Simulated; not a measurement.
# Relaxation around Pt on the B site in BP

Pt on the B site in BP, a crystal with space group F4̄3m: charge state +1, in a supercell of 54 atoms. The atoms were relaxed with PBE.

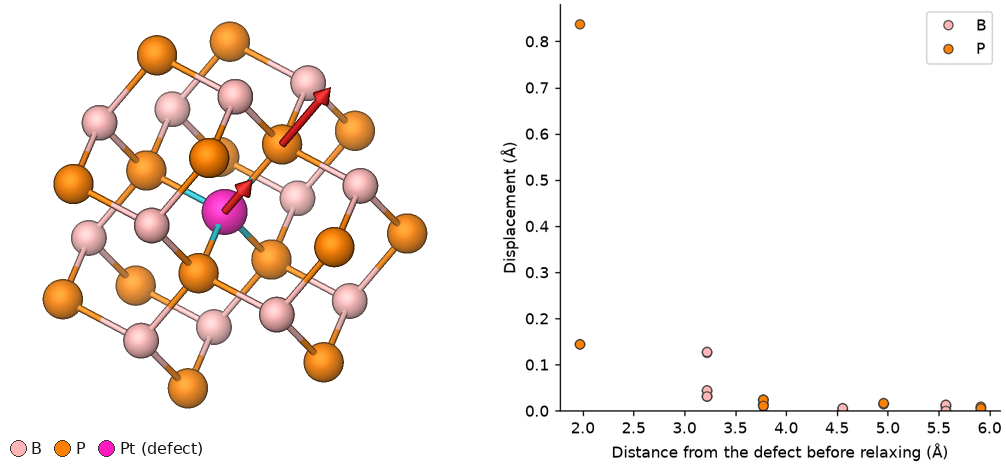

Left: the surroundings of the defect before relaxing, with arrows 2 times as long as the displacements. Right: how far each other atom moves.

The nearest neighbours of the Pt atom are four P. Their distance from it grows from 1.97 to 2.32 Å on average. Pt itself leaves the site's centre by 0.48 Å. The largest displacement of another atom is 0.84 Å; beyond 4.8 Å, half the shortest distance between a defect and its periodic image, no atom moves by more than 0.02 Å.

Measured cost: 31 s on 4 threads of Arm Neoverse V1, shared host (relaxation of atoms, PBE, B26P27Pt, 54 atoms, charge +1, k-mesh 1×1×1, cutoff 420 eV).
